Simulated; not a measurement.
# CsBr: density of states by element and shell

CsBr in the cubic space group Pm3̄m; a = 4.286 Å. Calculated with the PBE functional (a plane-wave cutoff of 420 eV and 6 × 6 × 6 k-points); the density of states was taken on 12 × 12 × 12 k-points. Zero is the top of the valence band. Much of the empty weight without a curve is what the projection leaves unassigned; part of that should be Cs 5d, which it lacks.

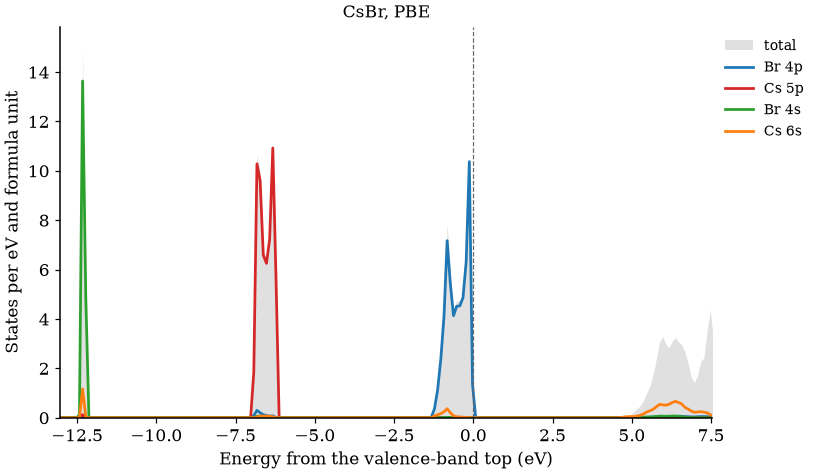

At the top of the valence band, within 1 eV of its edge, the states are nearly all Br 4p (95 %). The gap is 4.5 eV wide. The tallest filled peak in the plot stands near −12.3 eV and is almost purely Br 4s (93 %). The filled states in the plot form three groups, at least 5.0 eV from each other: 6 electrons per formula unit between −1.2 and 0.0 eV (Br 4p leads), 6 electrons per formula unit between −6.9 and −6.2 eV (Cs 5p leads) and 2 electrons per formula unit between −12.4 and −12.2 eV (Br 4s leads).

PBE as a rule gives too small a gap. Spin–orbit coupling is left out; it splits the Cs 5p level in two, over 1 eV apart.

Run time: 2 s on 4 threads of Arm Neoverse V2, shared host (SCF, bands and DOS, PBE, CsBr, 2 atoms, k-mesh 6×6×6, cutoff 420 eV, dense mesh 12×12×12).
